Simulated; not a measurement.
# Ca on the Mg site in CaMg₃Si₄O₁₂: how the atoms around it move

Ca on the Mg site in CaMg₃Si₄O₁₂, a crystal with space group C2: charge state −1, in a supercell of 80 atoms whose total spin moment was set to 1 μB. The atoms were relaxed with PBEsol.

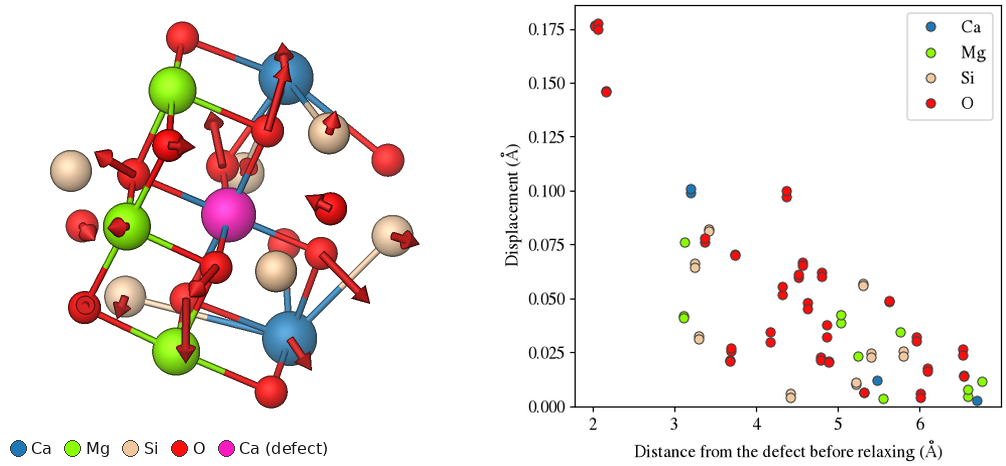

Left: the surroundings of the defect before relaxing, with arrows 8 times as long as the displacements. Right: how far each other atom moves.

The nearest neighbours of the Ca atom are six O. Their distance from it grows from 2.08 to 2.24 Å on average. The largest displacement of another atom is 0.18 Å; beyond 4.8 Å, half the shortest distance between a defect and its periodic image, no atom moves by more than 0.06 Å.

Measured cost: 2.8 min on 4 threads of Arm Neoverse V2, shared host (relaxation of atoms, PBEsol, spin-polarised, Ca5Mg11Si16O48, 80 atoms, charge -1, k-mesh 1×1×1, cutoff 420 eV).
